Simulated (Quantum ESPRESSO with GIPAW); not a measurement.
# Reading a static ¹¹³Cd powder pattern: CdSe

Cadmoselite (CdSe), hexagonal, space group P6₃mc (No. 186). The magnetic shielding tensors come from a GIPAW calculation (PBE, Quantum ESPRESSO), after the atoms had been relaxed in the given cell. The plot shows what the Cd site would give in a powder that doesn't spin, from the shielding tensor alone; couplings to other nuclei are left out, and 0.76 ppm of broadening is added. No reference line is used, so all values count from the isotropic shift.

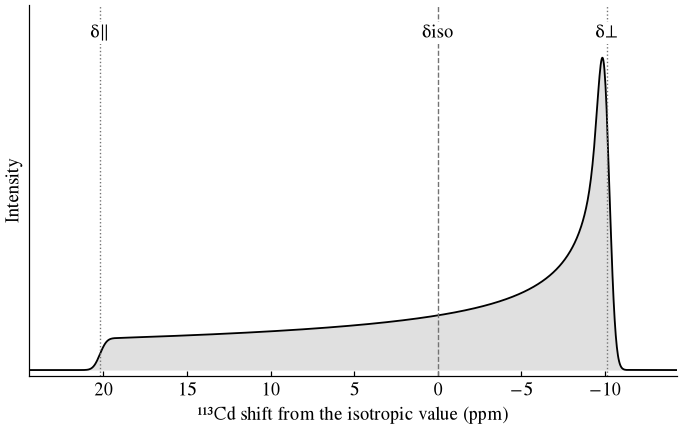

Each Cd atom has four Se at 2.63 Å. Two of the three principal shifts coincide, so the pattern has one high edge at δ⊥ = −10.1 ppm, where the field lies across the unique axis, and runs out at δ∥ = 20.2 ppm, where it lies along it. Far more crystallites have the axis across the field than along it, which is why the edge at δ⊥ is the high one. The span is 30.3 ppm and the skew −1.00. Fast spinning at the magic angle would gather all this into one line at zero, the mean of the three.

Measured cost of this study's runs, whether or not they are used above (PBE, CdSe, 4 atoms, k-mesh 12×12×6, cutoff 65 Ry), all on 4 MPI ranks of AMD EPYC 9R45 (Zen 5), shared host:

| program | run | wall time |
| --- | --- | --- |
| Quantum ESPRESSO's pw.x | SCF | 2 min |
| Quantum ESPRESSO's gipaw.x | NMR shieldings | 25 min |

Each time is that of one step. Some steps read the files of earlier runs, which need not all be listed here.

[This study's Quantum ESPRESSO runs used a patched development version (8.0dev).]
